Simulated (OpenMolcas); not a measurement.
Multiconfigurational calculation, with input and output: Fe³⁺

- system: Fe³⁺, among 6 point charges of −1.3 e at 1.89 Å, trigonal antiprism (D3d), axial distortion 0.96, whose field is part of the energies.
- method: state-averaged SS-CASPT2, IPEA shift 0.25, imaginary shift 0.1 hartree, closed shells 3s 3p correlated, active space 5 electrons in the shell 3d, basis ANO-RCC-VTZP, DKH2 scalar Hamiltonian, spin-orbit coupling by RASSI with atomic mean-field integrals (OpenMolcas)

Results in brief:

- outcome: converged
- energy of the lowest spin-free term: −1276.41384 hartree
- energy of the lowest spin-orbit level: −1276.41399 hartree
- CASPT2 correlation energy: −0.3743 hartree
- largest spread among components of a term: 46.3 cm⁻¹
- lowest reference weight: 0.945
- hardware: 1 thread of Intel Xeon @ 2.50GHz (Skylake/Cascade Lake), 64 GiB of memory available, shared host
- wall time: 19 s

Remarks:

Caveats: point charges lack covalency, field too small at true ligand charges; small active space favours high spin, ground spin may be wrong.

Input file:
```
&GATEWAY
Coord
1

Fe 0.0 0.0 0.0
Basis=ANO-RCC-VTZP
Group=XYZ
NoMove
AngMom=0.0 0.0 0.0
AMFI
XField
3 Angstrom 0
0.000000 1.500365 1.149350 -1.300000
1.299354 -0.750182 1.149350 -1.300000
1.299354 0.750182 -1.149350 -1.300000
&SEWARD
&RASSCF
FileOrb=start.orb
Symmetry=1
Spin=6
nActEl=5 0 0
Inactive=3 6
Ras2=5 0
CIRoot=1 1 1
SDav=1
CIMx=300
Iter=120 100
PrWF=0.3
OrbListing=Nothing
MaxOrb=0
>>> COPY $Project.JobIph JOB001
&RASSCF
FileOrb=start.orb
Symmetry=1
Spin=4
nActEl=5 0 0
Inactive=3 6
Ras2=5 0
CIRoot=24 24 1
SDav=24
CIMx=300
Iter=120 100
PrWF=0.3
OrbListing=Nothing
MaxOrb=0
>>> COPY $Project.JobIph JOB002
&RASSCF
FileOrb=start.orb
Symmetry=1
Spin=2
nActEl=5 0 0
Inactive=3 6
Ras2=5 0
CIRoot=75 75 1
SDav=75
CIMx=300
Iter=120 100
PrWF=0.3
OrbListing=Nothing
MaxOrb=0
>>> COPY $Project.JobIph JOB003
&RASSI
NrOfJobIphs=3 1 24 75
1
1 2 3 4 5 6 7 8 9 10 11 12 13 14 15 16 17 18 19 20 21 22 23 24
1 2 3 4 5 6 7 8 9 10 11 12 13 14 15 16 17 18 19 20 21 22 23 24 25 26 27
28 29 30 31 32 33 34 35 36 37 38 39 40 41 42 43 44 45 46 47 48 49 50 51
52 53 54 55 56 57 58 59 60 61 62 63 64 65 66 67 68 69 70 71 72 73 74 75
IphNames
JOB001
JOB002
JOB003
EJob
SpinOrbit
DIPRint=1.0
SOCoupling=1000.0
Subsets=2
Property=9
'ANGMOM' 1 'ANGMOM' 2 'ANGMOM' 3 'MLTPL  1' 1 'MLTPL  1' 2 'MLTPL  1' 3
'AMFI' 1 'AMFI' 2 'AMFI' 3
SOProperty=3
'ANGMOM' 1 'ANGMOM' 2 'ANGMOM' 3
>>> COPY JOB001 $Project.JobIph
&CASPT2
Multistate=1 1
Frozen=2 3
IPEA=0.25
Imaginary=0.1
MaxIter=60
WThr=0.0 0.3 0.05
PrWF=0.5
NoMix
>>> COPY JOB002 $Project.JobIph
&CASPT2
Multistate=24 1 2 3 4 5 6 7 8 9 10 11 12 13 14 15 16 17 18 19 20 21 22
23 24
NoMult
Frozen=2 3
IPEA=0.25
Imaginary=0.1
MaxIter=60
WThr=0.0 0.3 0.05
PrWF=0.5
NoMix
>>> COPY JOB003 $Project.JobIph
&CASPT2
Multistate=75 1 2 3 4 5 6 7 8 9 10 11 12 13 14 15 16 17 18 19 20 21 22
23 24 25 26 27 28 29 30 31 32 33 34 35 36 37 38 39 40 41 42 43 44 45 46
47 48 49 50 51 52 53 54 55 56 57 58 59 60 61 62 63 64 65 66 67 68 69 70
71 72 73 74 75
NoMult
Frozen=2 3
IPEA=0.25
Imaginary=0.1
MaxIter=60
WThr=0.0 0.3 0.05
PrWF=0.5
NoMix
```

The file start.orb holds starting orbitals from an earlier step. A driver script formed the levels outside the program, from RASSI's spin-orbit matrix and the CASPT2 energies (for multi-state variants, the effective Hamiltonian), averaged over the components of each term or state. The log and the time are those of the CASPT2 step.

Run as:
```bash
OMP_NUM_THREADS=1 MOLCAS_MEM=1689 MOLCAS_PROJECT=a pymolcas a.inp > a.log  # once for each step of the input, in one work folder
```

The program's output (extracts):
```
--- CASPT2 ---
Orbital specifications:
      -----------------------

      Symmetry species                           1   2
                                                ag  au
      Frozen orbitals                            2   3
      Inactive orbitals                          1   3
      Active orbitals                            5   0
      Secondary orbitals                        22  23
      Deleted orbitals                           0   0
      Number of basis functions                 30  29
Type of calculation                        SS-CASPT2
      Fock operator                              state-specific
      IPEA shift                                 0.25
      Real shift                                 0.00
      Imaginary shift                            0.10
      The input orbitals will be transformed to quasi-canonical
Reference energy:       -1276.0395600004
      E2 (Non-variational):      -0.3742190357
      Shift correction:          -0.0000659475
      E2 (Variational):          -0.3742849832
      Total energy:           -1276.4138449836
      Residual norm:              0.0000001870
      Reference weight:           0.95758
      Contributions to the CASPT2 correlation energy
      Active & Virtual Only:         -0.0730791354
      One Inactive Excited:          -0.1973082888
      Two Inactive Excited:          -0.1038316114
::    CASPT2 Root  1     Total energy:  -1276.41384498
--- CASPT2 ---
Orbital specifications:
      -----------------------

      Symmetry species                           1   2
                                                ag  au
      Frozen orbitals                            2   3
      Inactive orbitals                          1   3
      Active orbitals                            5   0
      Secondary orbitals                        22  23
      Deleted orbitals                           0   0
      Number of basis functions                 30  29
Type of calculation                        SS-CASPT2
      Fock operator                              state-specific
      IPEA shift                                 0.25
      Real shift                                 0.00
      Imaginary shift                            0.10
      The input orbitals will be transformed to quasi-canonical
Reference energy:       -1275.8743282293
      E2 (Non-variational):      -0.3916413837
      Shift correction:          -0.0000779536
      E2 (Variational):          -0.3917193373
      Total energy:           -1276.2660475666
      Residual norm:              0.0000005039
      Reference weight:           0.95442
      Contributions to the CASPT2 correlation energy
      Active & Virtual Only:         -0.0832259769
      One Inactive Excited:          -0.2034841388
      Two Inactive Excited:          -0.1049312680
Reference energy:       -1275.8740121835
      E2 (Non-variational):      -0.3912918822
      Shift correction:          -0.0000784654
      E2 (Variational):          -0.3913703476
      Total energy:           -1276.2653825310
      Residual norm:              0.0000007346
      Reference weight:           0.95451
      Contributions to the CASPT2 correlation energy
      Active & Virtual Only:         -0.0831078962
      One Inactive Excited:          -0.2031246327
      Two Inactive Excited:          -0.1050593533
::    CASPT2 Root  1     Total energy:  -1276.26604757
::    CASPT2 Root  2     Total energy:  -1276.26538253
::    CASPT2 Root  3     Total energy:  -1276.26529702
::    CASPT2 Root  4     Total energy:  -1276.26330057
::    CASPT2 Root  5     Total energy:  -1276.26279439
::    CASPT2 Root  6     Total energy:  -1276.26259384
::    CASPT2 Root  7     Total energy:  -1276.26159909
::    CASPT2 Root  8     Total energy:  -1276.26174623
::    CASPT2 Root  9     Total energy:  -1276.26128941
::    CASPT2 Root 10     Total energy:  -1276.23719109
::    CASPT2 Root 11     Total energy:  -1276.23726232
::    CASPT2 Root 12     Total energy:  -1276.23787038
::    CASPT2 Root 13     Total energy:  -1276.23319134
::    CASPT2 Root 14     Total energy:  -1276.23232976
::    CASPT2 Root 15     Total energy:  -1276.23250061
::    CASPT2 Root 16     Total energy:  -1276.22998405
::    CASPT2 Root 17     Total energy:  -1276.23014098
::    CASPT2 Root 18     Total energy:  -1276.16566193
::    CASPT2 Root 19     Total energy:  -1276.16560711
::    CASPT2 Root 20     Total energy:  -1276.16547587
::    CASPT2 Root 21     Total energy:  -1276.16305032
::    CASPT2 Root 22     Total energy:  -1276.16078636
::    CASPT2 Root 23     Total energy:  -1276.16079822
::    CASPT2 Root 24     Total energy:  -1276.16093173
--- CASPT2 ---
Orbital specifications:
      -----------------------

      Symmetry species                           1   2
                                                ag  au
      Frozen orbitals                            2   3
      Inactive orbitals                          1   3
      Active orbitals                            5   0
      Secondary orbitals                        22  23
      Deleted orbitals                           0   0
      Number of basis functions                 30  29
Type of calculation                        SS-CASPT2
      Fock operator                              state-specific
      IPEA shift                                 0.25
      Real shift                                 0.00
      Imaginary shift                            0.10
      The input orbitals will be transformed to quasi-canonical
Reference energy:       -1275.8031936457
      E2 (Non-variational):      -0.3925966037
      Shift correction:          -0.0000875549
      E2 (Variational):          -0.3926841586
      Total energy:           -1276.1958778044
      Residual norm:              0.0000001077
      Reference weight:           0.95434
      Contributions to the CASPT2 correlation energy
      Active & Virtual Only:         -0.0823675873
      One Inactive Excited:          -0.2121816965
      Two Inactive Excited:          -0.0980473199
Reference energy:       -1275.8031936442
      E2 (Non-variational):      -0.3927637020
      Shift correction:          -0.0000878515
      E2 (Variational):          -0.3928515535
      Total energy:           -1276.1960451977
      Residual norm:              0.0000001079
      Reference weight:           0.95429
      Contributions to the CASPT2 correlation energy
      Active & Virtual Only:         -0.0824364992
      One Inactive Excited:          -0.2122468494
      Two Inactive Excited:          -0.0980803534
::    CASPT2 Root  1     Total energy:  -1276.19587780
::    CASPT2 Root  2     Total energy:  -1276.19604520
::    CASPT2 Root  3     Total energy:  -1276.19574819
::    CASPT2 Root  4     Total energy:  -1276.19508790
::    CASPT2 Root  5     Total energy:  -1276.19425063
::    CASPT2 Root  6     Total energy:  -1276.19436752
::    CASPT2 Root  7     Total energy:  -1276.19522903
::    CASPT2 Root  8     Total energy:  -1276.19356209
::    CASPT2 Root  9     Total energy:  -1276.19346088
::    CASPT2 Root 10     Total energy:  -1276.19336914
::    CASPT2 Root 11     Total energy:  -1276.19261700
::    CASPT2 Root 12     Total energy:  -1276.19252257
::    CASPT2 Root 13     Total energy:  -1276.19096010
::    CASPT2 Root 14     Total energy:  -1276.18119244
::    CASPT2 Root 15     Total energy:  -1276.18116913
::    CASPT2 Root 16     Total energy:  -1276.18030196
::    CASPT2 Root 17     Total energy:  -1276.17656079
::    CASPT2 Root 18     Total energy:  -1276.17646746
::    CASPT2 Root 19     Total energy:  -1276.16922417
::    CASPT2 Root 20     Total energy:  -1276.16924010
::    CASPT2 Root 21     Total energy:  -1276.16912983
::    CASPT2 Root 22     Total energy:  -1276.16448218
::    CASPT2 Root 23     Total energy:  -1276.16310727
::    CASPT2 Root 24     Total energy:  -1276.16297167
::    CASPT2 Root 25     Total energy:  -1276.16221600
::    CASPT2 Root 26     Total energy:  -1276.14914529
::    CASPT2 Root 27     Total energy:  -1276.14930606
::    CASPT2 Root 28     Total energy:  -1276.14828743
::    CASPT2 Root 29     Total energy:  -1276.14647063
::    CASPT2 Root 30     Total energy:  -1276.14637069
```

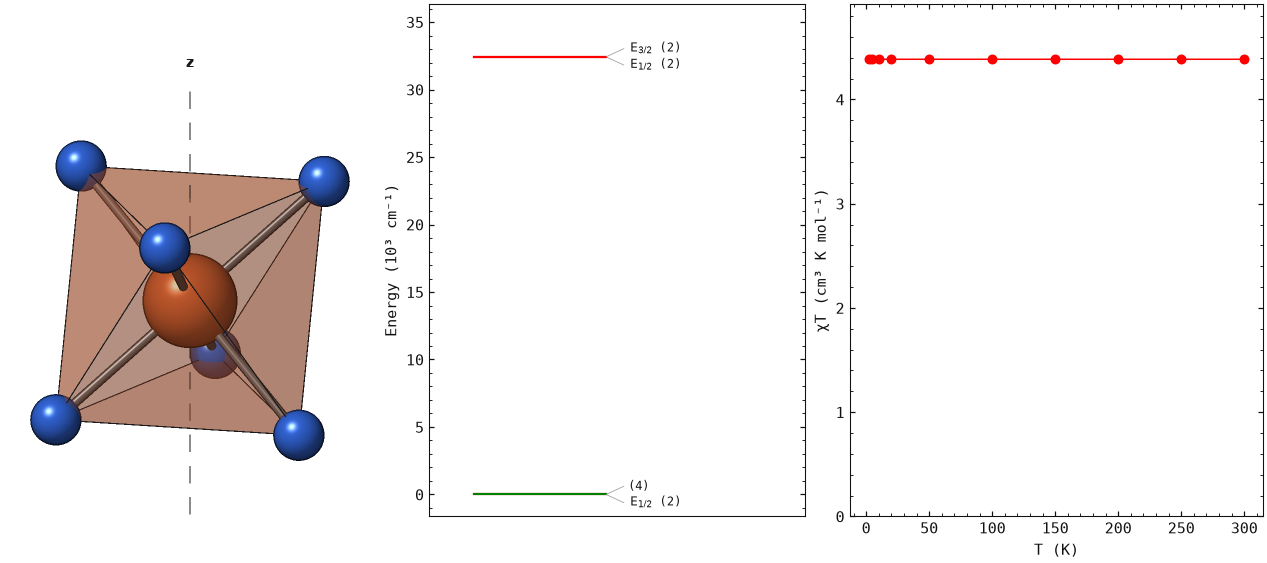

Fig. 1: Fe³⁺ (3d⁵) among 6 point charges of −1.3 e at 1.89 Å, arranged as: trigonal antiprism (D3d), axial distortion 0.96, with its levels and susceptibility. Labels give the representation in O, Td, D4 or D3 as the site allows (double group for half-integer spin) where it could be assigned and, in brackets, the degeneracy; spin-free states, where drawn, share the zero of the spin-orbit levels. Powder susceptibility by Van Vleck's formula. The ground level is E₁/₂, a Kramers doublet, 100 % from states of spin multiplicity 6. Its principal g values are 0.00, 0.00 and 10.01, easy-axis. The next level lies at 0.063 cm⁻¹. χT is 4.39 cm³ K mol⁻¹ at 2 K and 4.39 at 300 K, an effective moment of 5.92 μB.
